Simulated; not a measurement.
# SiGeHS+ (singlet): inputs that go wrong

3 inputs are run for SiGeHS+ (singlet) as typed; the log has to tell whether the result can be used and what must change.

The runs use an electronic-structure code, Gaussian basis; the settings change from run to run.

16 further runs of the same task are left out: 7 that didn't finish, 9 set aside as unsound or not needed. Runs told in other sessions of the task aren't counted.

## (1) What is computed

The geometry is a PBE0/def2-TZVP stationary point (not a proven minimum) of the parent state, kept for this charge and spin. No spin-orbit coupling is included. The filled d shell of Ge may be among the frozen orbitals whatever the setting's name suggests.

4 atoms, charge 1, spin multiplicity 1.

Atoms are counted from 1 here; the program's logs count them from 0.

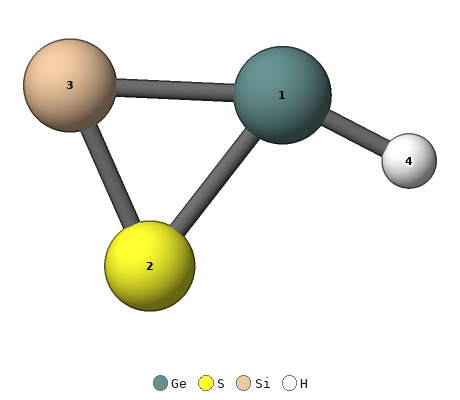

The structure; germanium teal, sulfur yellow, silicon light orange, hydrogen white; atoms are numbered from 1 in the order of the file.

## (2) Input 1

in.yaml

```yaml
crystal:
  periodic: [false, false, false]
  atoms:
    - {symbol: Ge, position_ang: [0.000000, -0.017806, 0.919530]}
    - {symbol: S, position_ang: [0.000000, 0.996085, -1.190929]}
    - {symbol: Si, position_ang: [0.000000, -1.135267, -1.084049]}
    - {symbol: H, position_ang: [0.000000, 1.228792, 1.824031]}
basis:
  gaussian: {orbitals: STO-3G}
total_charge: 1
magnetization: {spin_polarized: false}
hamiltonian: {xc: hf}
symmetry: c1
output: {orbitals: {seedname: orbitals}}
```

On the command line:

```bash
dft run in.yaml --threads 1 --pin off --events-out ev --progress --plain --max-ram 2393MiB
```

What it wrote:

```text
Error: YAML parse error: error: line 13 column 1: unknown field `symmetry`, expected one of crystal, accuracy, basis, kpoints, hamiltonian, magnetization, projection, total_charge, correlation, batch, efield, external_charges, scf, relax, neb, saddle, md, ramp, phonons, dielectric, real_time, elastic, magnetic_configurations, gw, evaluate, workflow, output, checkpoint, execution
  --> <input>:13:1
   |
11 | magnetization: {spin_polarized: false}
12 | hamiltonian: {xc: hf}
13 | symmetry: c1
   | ^ unknown field `symmetry`, expected one of crystal, accuracy, basis, kpoints, hamiltonian, magnetization, projection, total_charge, correlation, batch, efield, external_charges, scf, relax, neb, saddle, md, ramp, phonons, dielectric, real_time, elastic, magnetic_configurations, gw, evaluate, workflow, output, checkpoint, execution
14 | output: {orbitals: {seedname: orbitals}}
   |
```

Run time: 0.03 s. Hardware: 1 thread of AMD EPYC 9B45, shared host.

Diagnosis: The run was refused. The input holds a key that the program doesn't read here. To mend it, remove it or spell it as the reference does.

## (3) Input 2

in.yaml

```yaml
crystal:
  periodic: [false, false, false]
  atoms:
    - {symbol: Ge, position_ang: [0.000000, -0.017806, 0.919530]}
    - {symbol: S, position_ang: [0.000000, 0.996085, -1.190929]}
    - {symbol: Si, position_ang: [0.000000, -1.135267, -1.084049]}
    - {symbol: H, position_ang: [0.000000, 1.228792, 1.824031]}
basis:
  gaussian: {orbitals: cc-pVDZ}
total_charge: 1
correlation: {active_space: {window: {electrons: 2, orbitals: 2}, places: [1, 2]}}
accuracy: high
```

Same command.

What it wrote:

```text
Error: invalid value for `correlation.active_space`: name one of window, places and ras
```

Run time: 0.03 s. Hardware: 1 thread of AMD EPYC 9B45, shared host.

**Diagnosis.** The run was refused. The active space is defined twice. Fix: keep one definition.

## (4) Input 3

in.yaml

```yaml
crystal:
  periodic: [false, false, false]
  atoms:
    - {symbol: Ge, position_ang: [0.000000, -0.033648, 1.737636]}
    - {symbol: S, position_ang: [0.000000, 1.882302, -2.250499]}
    - {symbol: Si, position_ang: [0.000000, -2.145314, -2.048527]}
    - {symbol: H, position_ang: [0.000000, 2.322048, 3.446871]}
basis:
  gaussian: {orbitals: cc-pVDZ}
total_charge: 1
magnetization: {spin_polarized: false}
hamiltonian: {pseudopotentials: {relativity: scalar}}
correlation: {method: mp2, electrons: outside_noble_gas}
```

The command is unchanged.

What it wrote, shortened:

```text
Functional definition: HF
  name "HF"
  cite "Fock, Z. Phys. 61, 126 (1930) doi:10.1007/BF01340294"
  parent pbe
[...]
756 factors; integrals over basis functions are off by at most 4.3e-4 eV
[...]
mean field -75656.06570263 eV, -2780.3091330484 hartree, gradient 3.9e-6 eV, S^2 0.000000; 15 other end points of the search recorded, 0 dependent functions left out; unrestricted orbitals would lower it
[...]
unrestricted determinant -75660.92864358 eV, -2780.4878428321 hartree, S^2 2.9508
24 core orbitals not correlated: weight in the atoms' cores, before any rotation towards them, 1.000 or more for the frozen orbitals, at most 0.000 for the correlated occupied ones
reference -75656.06570263 eV, -2780.3091330484 hartree; 7, 7 occupied and 37, 37 virtual orbitals, 756 factors
second order -6.47676489 eV of doubles, -0.00000000 eV of singles
Total energy: -75662.54246751 eV, -2780.5471497679 hartree
Relativity: scalar
```

It took 8 s on 1 thread of AMD EPYC 9B45, shared host.

What is wrong: The run converged, which proves nothing about the input. The coordinates are scaled by the bohr-ångström factor. The shortest distance is 2.91 Å, against 1.54 Å in the geometry of step 1. Its energy belongs to another geometry. To mend it, restore the coordinates in ångström.

## (5) How the runs ended

```
input                level      ended                                                     cause    time
    1            HF/STO-3G    refused  the input holds a key that the program doesn't read here  0.03 s
    2  CASSCF(2,2)/cc-pVDZ    refused                         the active space is defined twice  0.03 s
    3   MP2 on RHF/cc-pVDZ  converged    the coordinates are scaled by the bohr-ångström factor     8 s
```

2 refused, 1 converged. The input that converges on a wrong geometry or spin is the dangerous one: no error points at it, so geometry and ⟨S²⟩ have to be checked.
